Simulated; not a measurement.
**ClH₃InOSi radical: inputs that go wrong**

Aim: try 3 inputs for ClH₃InOSi radical as typed, read how each ends, and find what has to change.

Method: the settings change from run to run; program: unnamed code, Gaussian basis.

### 1 The geometry

An earlier PBE0-D4 in a triple-zeta def2 set relaxation fixed the geometry. In takes a core potential in def2 sets; no spin-orbit term is included.

7 atoms, charge 0, spin multiplicity 2.

Atoms are counted from 1 here; the program's logs count them from 0.

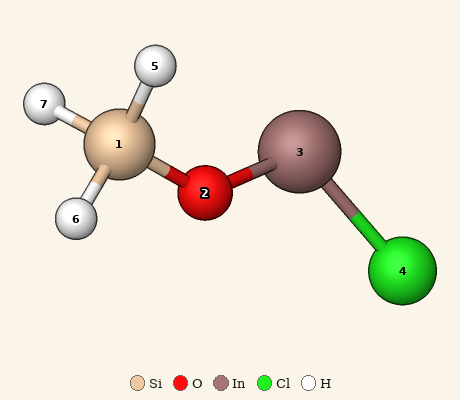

The geometry (silicon light orange, oxygen red, indium brown, chlorine green, hydrogen white); atoms are numbered from 1 in the order of the file.

### 2 Try 1

in.yaml reads:

```yaml
crystal:
  periodic: [true, true, true]
  atoms:
    - {symbol: Si, position_ang: [0.016641, 1.144586, 0.460803]}
    - {symbol: O, position_ang: [0.203740, -0.441612, 0.114498]}
    - {symbol: In, position_ang: [-0.437594, -1.723263, -1.270572]}
    - {symbol: Cl, position_ang: [0.330711, -3.933153, -1.041243]}
    - {symbol: H, position_ang: [0.496203, 2.009490, -0.655325]}
    - {symbol: H, position_ang: [0.803741, 1.457842, 1.681947]}
    - {symbol: H, position_ang: [-1.413431, 1.486119, 0.709903]}
basis:
  gaussian: {orbitals: ANO-RCC-VTZP, final_grid: {core_spheres: 8, valence_spheres: 7, degree: 23}}
magnetization: {spin_polarized: true, initial_magnetization: 1}
hamiltonian: {xc: {name: B2PLYP}}
```

Launch:

```sh
> dft run in.yaml --threads 4 --pin off --events-out ev --progress --plain --max-ram 10444MiB
```

Output:

```text
Error: YAML parse error: error: line 2 column 3: crystal: missing field `lattice` (a structure is typed as `lattice` and `atoms`, a molecule's as `atoms` in Å alone, or read from a run's directory, `checkpoint`)
 --> <input>:2:3
  |
1 | crystal:
2 |   periodic: [true, true, true]
  |   ^ crystal: missing field `lattice` (a structure is typed as `lattice` and `atoms`, a molecule's as `atoms` in Å alone, or read from a run's directory, `checkpoint`)
3 |   atoms:
4 |     - {symbol: Si, position_ang: [0.016641, 1.144586, 0.460803]}
  |
```

Run time: 0.05 s. Hardware: 4 threads of Intel Xeon 6985P-C at 2.30GHz, shared host.

**Diagnosis.** Refused before any calculation. The molecule is marked periodic without a cell. Fix: set periodic to false, or give a lattice.

### 3 Try 2

in.yaml reads:

```yaml
crystal:
  periodic: [false, false, false]
  atoms:
    - {symbol: Si, position_ang: [0.016641, 1.144586, 0.460803]}
    - {symbol: O, position_ang: [0.203740, -0.441612, 0.114498]}
    - {symbol: In, position_ang: [0.630711, -3.633153, -0.741243]}
    - {symbol: Cl, position_ang: [0.330711, -3.933153, -1.041243]}
    - {symbol: H, position_ang: [0.496203, 2.009490, -0.655325]}
    - {symbol: H, position_ang: [0.803741, 1.457842, 1.681947]}
    - {symbol: H, position_ang: [-1.413431, 1.486119, 0.709903]}
basis:
  gaussian: {orbitals: def2-TZVP}
magnetization: {spin_polarized: true, initial_magnetization: 1}
hamiltonian: {xc: {name: r2SCAN}}
correlation: {method: rpa}
```

Launched as before.

Output:

```text
Functional definition: r2SCAN
  name "r2SCAN"
  cite "Furness, Kaplan, Ning, Perdew & Sun, J. Phys. Chem. Lett. 11, 8208 (2020) doi:10.1021/acs.jpclett.0c02405"
  cite "Furness, Kaplan, Ning, Perdew & Sun, J. Phys. Chem. Lett. 11, 9248 (2020) doi:10.1021/acs.jpclett.0c03077"
  parent r2scan
  parameter k0 = 0.174
  parameter k1 = 0.065
  parameter a1 = 4.9479
  exchange = r2scan_x(k0 = k0, k1 = k1, a1 = a1)
  correlation = r2scan_c
1279 factors; integrals over basis functions are off by at most 1.1e-3 eV
mean field evaluation 1: about -26153.3103 eV, gradient 9.2e1 eV
mean field evaluation 2: about -26153.2940 eV, gradient 9.2e1 eV
mean field evaluation 4: about -26053.8989 eV, gradient 1.1e2 eV
mean field evaluation 8: about -26072.2345 eV, gradient 1.0e2 eV
mean field evaluation 16: about -26185.7951 eV, gradient 1.3e-2 eV
mean field evaluation 32: about -26165.7866 eV, gradient 4.4e1 eV
mean field evaluation 64: about -26185.7930 eV, gradient 2.7e-1 eV
mean field evaluation 96: about -26178.2354 eV, gradient 1.9e1 eV
mean field evaluation 128: about -26185.7011 eV, gradient 1.1e0 eV
mean field evaluation 160: about -26185.7897 eV, gradient 4.9e-1 eV
a density is far from that of the atoms, so the factors are made again for it
1369 factors; integrals over basis functions are off by at most 1.1e-3 eV
mean field evaluation 192: about -26185.7951 eV, gradient 2.8e-6 eV
mean field evaluation 224: about -26164.8661 eV, gradient 4.5e1 eV
mean field evaluation 256: about -26185.7880 eV, gradient 2.9e-1 eV
mean field evaluation 288: about -26183.4969 eV, gradient 6.8e0 eV
mean field evaluation 320: about -26185.7874 eV, gradient 2.4e-1 eV
mean field evaluation 352: about -26120.9223 eV, gradient 8.9e1 eV
mean field -26185.79512865 eV, -962.3102216086 hartree, gradient 3.6e-6 eV, S^2 0.827663; 11 other end points of the search recorded, 0 dependent functions left out
15 core orbitals not correlated: weight in the atoms' cores, before any rotation towards them, 0.930 or more for the frozen orbitals, at most 0.063 for the correlated occupied ones
reference -26108.58484858 eV, -959.4727961508 hartree; 17, 16 occupied and 141, 142 virtual orbitals, 1369 factors
Total energy: -26142.20757498 eV, -960.7084085556 hartree
```

Wall time 38 s (4 threads of Intel Xeon 6985P-C at 2.30GHz, shared host); peak memory 0.61 GiB.

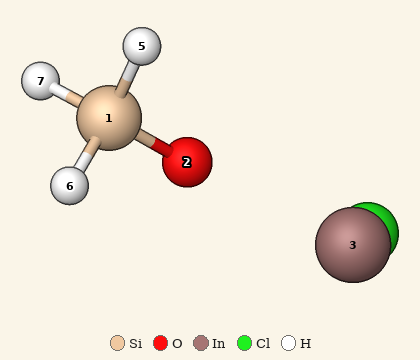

The geometry of this input.

**Diagnosis.** It ended without an error, which proves nothing about the input. One atom was put on top of another. The shortest distance is 0.52 Å (In3–Cl4), against 1.49 Å in the relaxed molecule. Its energy is no property of the relaxed molecule. Cure: restore the atom's position.

### 4 Try 3

in.yaml reads:

```yaml
crystal:
  periodic: [false, false, false]
  atoms:
    - {symbol: Si, position_ang: [0.152382, 1.150435, 0.487887]}
    - {symbol: O, position_ang: [0.329401, -0.404559, 0.123858]}
    - {symbol: In, position_ang: [-0.418608, -1.718944, -1.182684]}
    - {symbol: Cl, position_ang: [0.369242, -3.995807, -1.080163]}
    - {symbol: H, position_ang: [0.490224, 2.073076, -0.557480]}
    - {symbol: H, position_ang: [0.678168, 1.404982, 1.634315]}
    - {symbol: H, position_ang: [-1.504223, 1.375676, 0.818702]}
basis:
  gaussian: {orbitals: cc-pVTZ-rifit}
magnetization: {spin_polarized: true, initial_magnetization: 3}
hamiltonian: {xc: {name: B97M-V}}
```

The command is unchanged.

Output:

```text
Functional definition: B97M-V
  name "B97M-V"
  cite "Mardirossian & Head-Gordon, J. Chem. Phys. 142, 074111 (2015) doi:10.1063/1.4907719"
  cite "Becke, J. Chem. Phys. 107, 8554 (1997) doi:10.1063/1.475007"
  cite "Vydrov & Van Voorhis, J. Chem. Phys. 133, 244103 (2010) doi:10.1063/1.3521275"
  # Of w^i u^j: cxij and so on, Table III.
  parameter cx00 = 1.000
  parameter cx01 = 1.308
  parameter cx02 = 1.901
  parameter cx10 = 0.416
  parameter cx11 = 3.070
  parameter css00 = 1.000
  parameter css02 = -1.855
  parameter css10 = -5.668
  parameter css32 = -20.497
  parameter css42 = -20.364
  parameter cos00 = 1.000
  parameter cos01 = 1.573
  parameter cos03 = -6.298
  parameter cos10 = 2.535
  parameter cos32 = -6.427
  parameter b = 6.0
  parameter c = 0.01
  gx(w, u) = cx00 + cx01*u + cx02*u^2 + (cx10 + cx11*u)*w
  gss(w, u) = css00 + css02*u^2 + css10*w + (css32*w^3 + css42*w^4)*u^2
  gos(w, u) = cos00 + cos01*u + cos03*u^3 + cos10*w + cos32*w^3*u^2
  exchange = spin_sum(e_x_unif_s*gx(b97_w, b97_u_x))
  correlation = spin_sum(e_c_pw_mod_same_spin*gss(b97_w, b97_u_same))
      + integral(e_c_pw_mod_opposite_spin*gos(b97_w_opposite, b97_u_opposite)) + vv10(b, c)
Error: <dir> the basis set cc-pVTZ-RIFIT has no functions for In
```

It took 0.05 s on 4 threads of Intel Xeon 6985P-C at 2.30GHz, shared host.

What is wrong: The program refused the input. The basis set is misnamed or doesn't suit the job. It also asks for charge 0 and multiplicity 4, another species or state than the molecule above. Its coordinates are also moved off the relaxed structure (shortest distance 1.29 Å, against 1.49 Å), and have to be restored too. Fix: name an orbital basis set that the library holds for every element here, and set charge and spin to those of the species named.

### 5 How the tries ended

```tsv
try	level	ended	cause	time
1	B2PLYP/ANO-RCC-VTZP	refused	the molecule is marked periodic without a cell	0.05 s
2	RPA/def2-TZVP	converged	one atom was put on top of another	38 s
3	B97M-V/cc-pVTZ-rifit	refused	the basis set is misnamed or doesn't suit the job	0.05 s
```

In words: 2 refused, 1 converged. A refusal costs next to no computing time. The dangerous case is the input that converges on a wrong geometry, charge, spin, basis or grid: often only a look at the input shows it.
